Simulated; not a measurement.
Geometry relaxation of TaN (part 1 of 2)

TaN (P-6m2, 2 atoms in the cell), computed with DFT PBE, scalar-relativistic, plane waves, PAW, no spin polarisation.

The structure derives from an entry of the Crystallography Open Database. It belongs to a series of runs on one base structure; here: relaxed at 8 GPa.

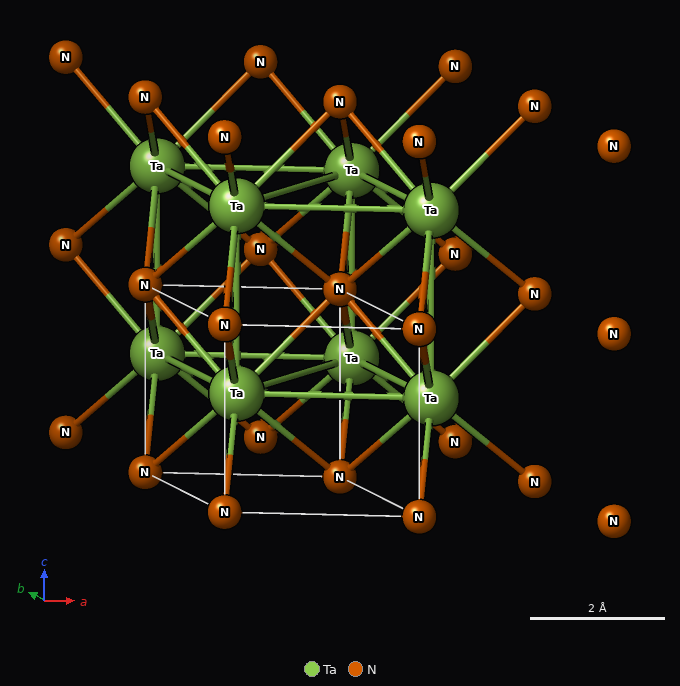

**Figure 1.** The structure as given in the input (ball-and-stick view of the cell of the calculation, repeated 2 × 2 × 2, seen slightly off an axis).

### Input file
```yaml
crystal:
  lattice:
    - [2.9413566361, 0.0, 0.0]
    - [-1.4706783181, 2.5472895684, 0.0]
    - [0.0, 0.0, 2.8899252566]
  atoms:
    - { symbol: Ta, position: [0.3333333333, 0.6666666667, 0.5] }
    - { symbol: "N", position: [0.0, 0.0, 0.0] }
basis:
  ecutwfc: 420
kpoints:
  mp_grid: { grid: [18, 18, 14] }
hamiltonian:
  xc: pbe
scf:
  occupations: { method: fermi_dirac, width: 0.15 }
output:
  forces: true
  stress: true
  eigenvalues: true
  write_density: true
  write_potential: true
  elf: true
  volumetric_format: npy
relax:
  adjacent_minimum: "off"
  f_tol: 0.001
  max_steps: 60
  cell: { stress_tol: 0.02, p_target: 8.0 }
```

Run on 1 thread of Intel Xeon (Sapphire Rapids), 32 GiB of memory available, shared host.

Launched with:
```bash
dft run input.yaml --threads 1 --pin off --max-ram 3072MiB --backend cpu --events-out ev --progress --plain --runs-dir out
```

### What the program printed
```
Engine: dft, x86_64-unknown-linux-gnu
Pseudopotentials: kind: paw
Pseudopotential: Ta, paw, valence charge 13, recommended cutoff 420 eV (normal), Ta.paw
Pseudopotential: N, paw, valence charge 5, recommended cutoff 420 eV (normal), N.paw
Functional definition: PBE
  parameter kappa = 0.804
  parameter beta = 0.06672455060314922
  exchange = pbe_x(kappa = kappa, mu = beta*pi^2/3)
  correlation = pbe_c(beta = beta)
Crystal: 2 atoms, lattice volume = 21.653 Å³
Basis set: ecut = 420 eV, 405 PW (Γ), exchange–correlation on 40×40×40 points (8 copies of the dense FFT grid, shifted against one another)
Bands: 13, of which v1, the nominal top of the filled ones, is band 9 counted from 1 (8 counted from 0)
Symmetry: 12 space group operations
Space group: P-6m2 (ITA 187), of the structure as read, at distance tolerance 2.8e-5 Å
k-points: 296 of 4536 (time reversal used)
Non-local potential: Ta, projectors of the file, l = 0: 3, l = 1: 2, l = 2: 2, l = 3: 1
Non-local potential: N, projectors of the file, l = 0: 2, l = 1: 2, l = 2: 1
PAW form: soft (Blöchl's): semilocal exchange-correlation on the pseudo side does not see the compensation charge
PAW one-centre angular grid: Ta, 590 points (default); XC on 64 Gauss nodes
PAW one-centre angular grid: N, 110 points (default); XC on 64 Gauss nodes
Initial density: superposition of atomic densities (neutral atoms: chi_scale 0, normalization atom), corrected by the library's trained network
Initial wavefunctions: pseudopotential atomic-orbital guess
Functional: x = pbe(κ = 0.804, μ = 0.2195149727645171), c = pbe(β = 0.06672455060314922)
SCF iter   1: F=—  HF=-10318.528957 eV  |F-HF|=—  |Δ(HF+E_count)|=         —  Δρ=7.79e-3  dr2=5.73e-3  ethr=1.77e-3  ⟨swp⟩=5.2  Hψ=18896  notcnv=0
preconditioner: auto → none  [metal: Δε(μ)=0.032 eV  Ē_g=10.996 eV  σ=0.150 eV  W_gap=0.05  n_scr=8 (ndim 8)  ℏωp=25.2 eV  f_vac=0.000  D(μ)=0.10/eV (n_scr^D=0)  sad-step TF]
SCF iter   2: F=—  HF=-10318.530528 eV  |F-HF|=—  |Δ(HF+E_count)|=   1.57e-3  Δρ=4.81e-3  dr2=2.84e-3  ethr=3.18e-5  ⟨swp⟩=2.0  Hψ=7071  notcnv=0
SCF iter   3: F=—  HF=-10318.530864 eV  |F-HF|=—  |Δ(HF+E_count)|=   3.37e-4  Δρ=8.02e-4  dr2=5.23e-5  ethr=1.58e-5  ⟨swp⟩=2.4  Hψ=5803  notcnv=0
SCF iter   4: F=—  HF=-10318.530863 eV  |F-HF|=—  |Δ(HF+E_count)|=   1.21e-6  Δρ=1.22e-4  dr2=1.94e-6  ethr=2.90e-7  ⟨swp⟩=2.0  Hψ=6463  notcnv=0
iter 5 did not close the SCF: its close was put off for the readings that it lacked (scf_convergence_deferred on its scf_iter line)
SCF iter   5: F=-10318.530863 eV  HF=-10318.530863 eV  |F-HF|=3.56e-8  |Δ(HF+E_count)|=   2.76e-7  Δρ=2.03e-5  dr2=8.55e-8  ethr=1.08e-8  ⟨swp⟩=2.3  Hψ=5488  notcnv=0
SCF iter   6: F=-10318.530863 eV  HF=-10318.530863 eV  |F-HF|=3.00e-10  |Δ(HF+E_count)|=   1.13e-9  Δρ=4.60e-6  dr2=2.35e-9  ethr=4.75e-10  ⟨swp⟩=6.4  Hψ=22872  notcnv=0
SCF 1 converged in 6 iterations: F = -10318.530863 eV  dr2 = 2.35e-9
  greatest PAW one-centre occupation: 0.999 electrons in one spin orbital (limit 2), on the Ta atom at site 0 (counted from 0), in its partial waves of l = 0
relax step   1: F+E_penalty+E_count = -10318.53086294 eV  Δ(F+E_penalty+E_count) = +0.000e0 eV  max|allowed force component| = 1.850e-17 eV/Å  Δτ_max = 0.0000 Å  P = +2.999 GPa  Ω = 21.653 Å³  (6 SCF iters, dr2 threshold 1.00e-7 eV, accepted)
Crystal: 2 atoms, lattice volume = 21.142 Å³
Initial density: handed on by an earlier stage of this run
Initial wavefunctions: those handed on with the density
iter 1 solved again at ethr=1.14e-5 eV; its pass at ethr=3.10e-3 eV (dr2=2.06e-3 eV) is discarded
SCF iter   1: F=—  HF=-10318.507978 eV  |F-HF|=—  |Δ(HF+E_count)|=         —  Δρ=3.31e-3  dr2=1.98e-3  ethr=1.14e-5  ⟨swp⟩=2.0  Hψ=23576  notcnv=0
preconditioner: auto → none  [metal: Δε(μ)=0.038 eV  Ē_g=11.241 eV  σ=0.150 eV  W_gap=0.06  n_scr=8 (ndim 8)  ℏωp=25.5 eV  f_vac=0.000  D(μ)=0.10/eV (n_scr^D=0)]
SCF iter   2: F=—  HF=-10318.507487 eV  |F-HF|=—  |Δ(HF+E_count)|=   4.91e-4  Δρ=9.72e-4  dr2=1.60e-4  ethr=1.10e-5  ⟨swp⟩=2.3  Hψ=5059  notcnv=0
SCF iter   3: F=—  HF=-10318.507493 eV  |F-HF|=—  |Δ(HF+E_count)|=   5.91e-6  Δρ=2.06e-4  dr2=4.47e-6  ethr=8.91e-7  ⟨swp⟩=2.1  Hψ=5009  notcnv=0
iter 4 did not close the SCF: its close was put off for the readings that it lacked (scf_convergence_deferred on its scf_iter line)
SCF iter   4: F=-10318.507496 eV  HF=-10318.507496 eV  |F-HF|=2.20e-8  |Δ(HF+E_count)|=   2.88e-6  Δρ=1.68e-5  dr2=4.02e-8  ethr=2.48e-8  ⟨swp⟩=2.5  Hψ=5943  notcnv=0
iter 5 did not close the SCF: its close was put off for the readings that it lacked (scf_convergence_deferred on its scf_iter line)
SCF iter   5: F=-10318.507496 eV  HF=-10318.507496 eV  |F-HF|=3.09e-11  |Δ(HF+E_count)|=   1.08e-8  Δρ=3.12e-6  dr2=9.98e-10  ethr=2.23e-10  ⟨swp⟩=2.1  Hψ=6205  notcnv=0
SCF iter   6: F=-10318.507496 eV  HF=-10318.507496 eV  |F-HF|=5.46e-12  |Δ(HF+E_count)|=  2.20e-10  Δρ=3.65e-7  dr2=1.37e-11  ethr=5.54e-12  ⟨swp⟩=4.9  Hψ=19628  notcnv=0
SCF 2 converged in 6 iterations: F = -10318.507496 eV  dr2 = 1.37e-11
relax step   2: F+E_penalty+E_count = -10318.50749580 eV  Δ(F+E_penalty+E_count) = +2.337e-2 eV  max|allowed force component| = 1.018e-16 eV/Å  Δτ_max = 0.0000 Å  P = +11.690 GPa  Ω = 21.142 Å³  energy of the carried Pulay correction = +1.478e-3 eV  (6 SCF iters, dr2 threshold 2.00e-7 eV, accepted)
Crystal: 2 atoms, lattice volume = 21.355 Å³
iter 1 solved again at ethr=3.14e-6 eV; its pass at ethr=3.10e-3 eV (dr2=5.65e-4 eV) is discarded
SCF iter   1: F=—  HF=-10318.521660 eV  |F-HF|=—  |Δ(HF+E_count)|=         —  Δρ=1.74e-3  dr2=5.75e-4  ethr=3.14e-6  ⟨swp⟩=1.1  Hψ=23941  notcnv=0
preconditioner: auto → none  [metal: Δε(μ)=0.030 eV  Ē_g=11.152 eV  σ=0.150 eV  W_gap=0.05  n_scr=8 (ndim 8)  ℏωp=25.4 eV  f_vac=0.000  D(μ)=0.10/eV (n_scr^D=0)]
SCF iter   2: F=—  HF=-10318.521492 eV  |F-HF|=—  |Δ(HF+E_count)|=   1.69e-4  Δρ=5.38e-4  dr2=4.36e-5  ethr=3.14e-6  ⟨swp⟩=2.6  Hψ=5642  notcnv=0
SCF iter   3: F=—  HF=-10318.521501 eV  |F-HF|=—  |Δ(HF+E_count)|=   9.10e-6  Δρ=1.14e-4  dr2=1.11e-6  ethr=2.42e-7  ⟨swp⟩=2.3  Hψ=5192  notcnv=0
iter 4 did not close the SCF: its close was put off for the readings that it lacked (scf_convergence_deferred on its scf_iter line)
SCF iter   4: F=-10318.521501 eV  HF=-10318.521501 eV  |F-HF|=3.81e-9  |Δ(HF+E_count)|=   7.34e-7  Δρ=8.34e-6  dr2=9.12e-9  ethr=6.18e-9  ⟨swp⟩=2.4  Hψ=5730  notcnv=0
iter 5 did not close the SCF: its close was put off for the readings that it lacked (scf_convergence_deferred on its scf_iter line)
SCF iter   5: F=-10318.521501 eV  HF=-10318.521501 eV  |F-HF|=1.46e-11  |Δ(HF+E_count)|=   1.21e-9  Δρ=1.31e-6  dr2=1.77e-10  ethr=5.06e-11  ⟨swp⟩=2.0  Hψ=6246  notcnv=0
SCF iter   6: F=-10318.521501 eV  HF=-10318.521501 eV  |F-HF|=0.00e0  |Δ(HF+E_count)|=  6.55e-11  Δρ=1.98e-7  dr2=2.96e-12  ethr=1.00e-12  ⟨swp⟩=4.7  Hψ=18719  notcnv=0
SCF 3 converged in 6 iterations: F = -10318.521501 eV  dr2 = 2.96e-12
relax step   3: F+E_penalty+E_count = -10318.52150148 eV  Δ(F+E_penalty+E_count) = -1.401e-2 eV  max|allowed force component| = 1.110e-16 eV/Å  Δτ_max = 0.0000 Å  P = +8.059 GPa  Ω = 21.355 Å³  energy of the carried Pulay correction = +8.513e-4 eV  (6 SCF iters, dr2 threshold 2.00e-7 eV, accepted)
Crystal: 2 atoms, lattice volume = 21.357 Å³
iter 1 solved again at ethr=1.41e-8 eV; its pass at ethr=3.10e-3 eV (dr2=2.54e-6 eV) is discarded
SCF iter   1: F=—  HF=-10318.521601 eV  |F-HF|=—  |Δ(HF+E_count)|=         —  Δρ=1.40e-4  dr2=3.96e-6  ethr=1.41e-8  ⟨swp⟩=2.1  Hψ=23400  notcnv=0
preconditioner: auto → none  [metal: Δε(μ)=0.032 eV  Ē_g=11.151 eV  σ=0.150 eV  W_gap=0.05  n_scr=8 (ndim 8)  ℏωp=25.4 eV  f_vac=0.000  D(μ)=0.10/eV (n_scr^D=0)]
SCF iter   2: F=—  HF=-10318.521612 eV  |F-HF|=—  |Δ(HF+E_count)|=   1.07e-5  Δρ=4.58e-5  dr2=2.73e-7  ethr=1.41e-8  ⟨swp⟩=2.9  Hψ=6415  notcnv=0
iter 3 did not close the SCF: its close was put off for the readings that it lacked (scf_convergence_deferred on its scf_iter line)
SCF iter   3: F=-10318.521612 eV  HF=-10318.521612 eV  |F-HF|=3.81e-9  |Δ(HF+E_count)|=   4.87e-8  Δρ=9.63e-6  dr2=5.01e-9  ethr=1.52e-9  ⟨swp⟩=2.4  Hψ=5461  notcnv=0
iter 4 did not close the SCF: its close was put off for the readings that it lacked (scf_convergence_deferred on its scf_iter line)
SCF iter   4: F=-10318.521612 eV  HF=-10318.521612 eV  |F-HF|=2.91e-11  |Δ(HF+E_count)|=   4.37e-9  Δρ=6.95e-7  dr2=3.20e-11  ethr=2.78e-11  ⟨swp⟩=2.5  Hψ=5798  notcnv=0
iter 5 did not close the SCF: its close was put off for the readings that it lacked (scf_convergence_deferred on its scf_iter line)
SCF iter   5: F=-10318.521612 eV  HF=-10318.521612 eV  |F-HF|=3.64e-12  |Δ(HF+E_count)|=  3.46e-11  Δρ=6.32e-8  dr2=3.05e-13  ethr=1.00e-12  ⟨swp⟩=1.0  Hψ=3854  notcnv=0
SCF iter   6: F=-10318.521612 eV  HF=-10318.521612 eV  |F-HF|=0.00e0  |Δ(HF+E_count)|=    0.00e0  Δρ=1.04e-8  dr2=1.47e-14  ethr=1.00e-12  ⟨swp⟩=4.0  Hψ=15140  notcnv=0
SCF 4 converged in 6 iterations: F = -10318.521612 eV  dr2 = 1.47e-14
relax step   4: F+E_penalty+E_count = -10318.52161202 eV  Δ(F+E_penalty+E_count) = -1.105e-4 eV  max|allowed force component| = 7.401e-17 eV/Å  Δτ_max = 0.0000 Å  P = +8.003 GPa  Ω = 21.357 Å³  energy of the carried Pulay correction = +8.473e-4 eV  (6 SCF iters, dr2 threshold 2.00e-7 eV, accepted)
Initial wavefunctions: pseudopotential atomic-orbital guess (no wavefunctions were taken with the density)
iter 1 solved again at ethr=1.06e-7 eV; its pass at ethr=3.10e-3 eV (dr2=1.91e-5 eV) is discarded
SCF iter   1: F=—  HF=-10318.520799 eV  |F-HF|=—  |Δ(HF+E_count)|=         —  Δρ=7.43e-5  dr2=1.90e-7  ethr=1.06e-7  ⟨swp⟩=3.1  Hψ=30337  notcnv=0
SCF iter   2: F=—  HF=-10318.520811 eV  |F-HF|=—  |Δ(HF+E_count)|=   1.16e-5  Δρ=3.51e-5  dr2=2.96e-8  ethr=1.06e-9  ⟨swp⟩=2.0  Hψ=5294  notcnv=0
SCF iter   3: F=—  HF=-10318.520811 eV  |F-HF|=—  |Δ(HF+E_count)|=   9.34e-8  Δρ=5.04e-6  dr2=6.01e-10  ethr=1.65e-10  ⟨swp⟩=2.0  Hψ=5080  notcnv=0
SCF iter   4: F=—  HF=-10318.520811 eV  |F-HF|=—  |Δ(HF+E_count)|=   2.54e-9  Δρ=3.68e-7  dr2=8.81e-12  ethr=3.34e-12  ⟨swp⟩=2.1  Hψ=5522  notcnv=0
iter 5 did not close the SCF: its close was put off for the readings that it lacked (scf_convergence_deferred on its scf_iter line)
SCF iter   5: F=-10318.520811 eV  HF=-10318.520811 eV  |F-HF|=1.82e-12  |Δ(HF+E_count)|=  5.46e-12  Δρ=4.12e-8  dr2=3.70e-13  ethr=1.00e-12  ⟨swp⟩=1.0  Hψ=3848  notcnv=0
iter 6 did not close the SCF: its close was put off for the readings that it lacked (scf_convergence_deferred on its scf_iter line)
SCF iter   6: F=-10318.520811 eV  HF=-10318.520811 eV  |F-HF|=1.82e-12  |Δ(HF+E_count)|=  3.64e-12  Δρ=5.55e-9  dr2=6.87e-15  ethr=1.00e-12  ⟨swp⟩=1.0  Hψ=3848  notcnv=0
iter 7 did not close the SCF: its close was put off for the readings that it lacked (scf_convergence_deferred on its scf_iter line)
SCF iter   7: F=-10318.520811 eV  HF=-10318.520811 eV  |F-HF|=5.46e-12  |Δ(HF+E_count)|=  5.46e-12  Δρ=1.16e-9  dr2=2.17e-16  ethr=1.00e-12  ⟨swp⟩=1.0  Hψ=3848  notcnv=0
iter 8 did not close the SCF: its close was put off for the readings that it lacked (scf_convergence_deferred on its scf_iter line)
SCF iter   8: F=-10318.520811 eV  HF=-10318.520811 eV  |F-HF|=7.28e-12  |Δ(HF+E_count)|=  5.46e-12  Δρ=3.51e-10  dr2=2.52e-17  ethr=1.00e-12  ⟨swp⟩=1.0  Hψ=3848  notcnv=0
SCF iter   9: F=-10318.520811 eV  HF=-10318.520811 eV  |F-HF|=0.00e0  |Δ(HF+E_count)|=  1.27e-11  Δρ=7.66e-11  dr2=1.07e-18  ethr=1.00e-12  ⟨swp⟩=1.9  Hψ=9516  notcnv=0
SCF 5 converged in 9 iterations: F = -10318.520811 eV  dr2 = 1.07e-18
relax step   5: F+E_penalty+E_count = -10318.52081097 eV  Δ(F+E_penalty+E_count) = +8.011e-4 eV  max|allowed force component| = 5.551e-17 eV/Å  Δτ_max = 0.0000 Å  P = +7.945 GPa  Ω = 21.357 Å³  stress off target by 6.19e-2 GPa  SCF on the basis re-selected at this cell (its energy is not comparable with the rows above)  (9 SCF iters)
basis re-selected at this cell: Δ(F+E_penalty+E_count) = +8.011e-4 eV, ΔP = -0.058 GPa vs the last step (what re-selecting the basis moved, of the pressure what is left beyond the Pulay correction that the steps carried, after the strain that the cell walked since its last selection, with what the two solves' SCF thresholds leave and, on support functions, any second-order correction that the steps lacked; it is no measure of the basis error at this ecutwfc). This SCF's stress stands 6.19e-2 GPa from its target on what of the cell is left free (relax.cell.stress_tol is 2.00e-2 GPa) and its largest allowed force component is 5.55e-17 eV/Å (relax.f_tol is 1.00e-3 eV/Å): not within both, so this SCF does not close the relaxation
Crystal: 2 atoms, lattice volume = 21.354 Å³
iter 1 solved again at ethr=4.66e-10 eV; its pass at ethr=3.10e-3 eV (dr2=8.39e-8 eV) is discarded
```

The PBE cell relaxation behind this (2 atoms in its input) took 49 s (wall time) on one thread of Intel Xeon Platinum 8488C (Sapphire Rapids). The machine was shared with other jobs. The program was a development build.
